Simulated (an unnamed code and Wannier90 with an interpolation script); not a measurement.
# What G₀W₀ does to the density of states of GaAs

GaAs, cubic, space group F4̄3m (No. 216), a = 5.654 Å. r²SCAN levels and G₀W₀ quasiparticle levels, both computed with the unnamed code and interpolated to a dense mesh through Wannier functions; each level is drawn as a Gaussian (σ = 0.27 eV), and only the bands next to the gap are shown, the empty ones as far up as the interpolation can be trusted.

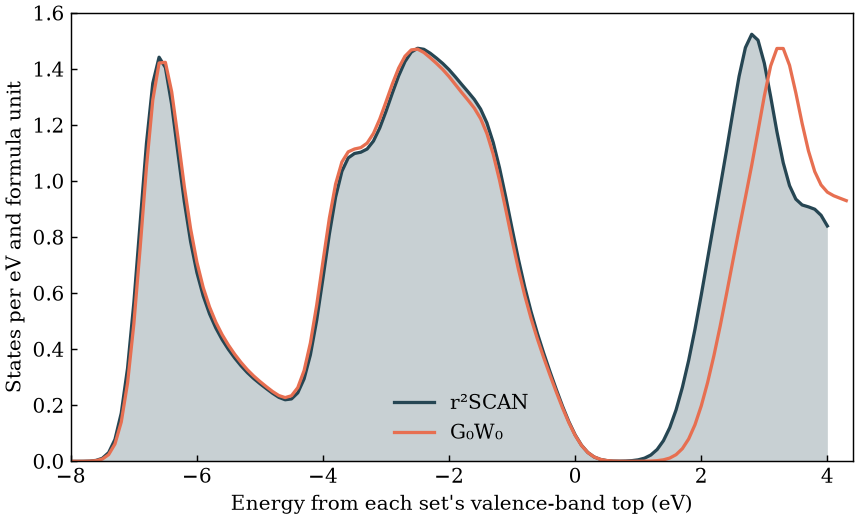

The quasiparticle correction widens the gap from 1.02 to 1.43 eV. The filled bands in the plot are 6.99 eV wide in r²SCAN and 6.96 eV in G₀W₀. With larger bases and denser meshes the G₀W₀ gap would still shift a little. It also depends on the r²SCAN levels that it starts from.

Wall times in the study that this comes from, which may hold more runs than are used here (r2SCAN, GaAs, 2 atoms), on shared hosts:

| program | run | k-mesh | cutoff | empty bands | screening cutoff | frequencies | hardware | wall time |
| --- | --- | --- | --- | --- | --- | --- | --- | --- |
| unnamed code | G0W0 | 8×8×8 | 500 eV | 334 | 220 eV | contour deformation | 20 threads of Arm Neoverse V2 | 22 min |

Each time is that of one step. Some steps read the files of earlier runs, which need not all be listed here.
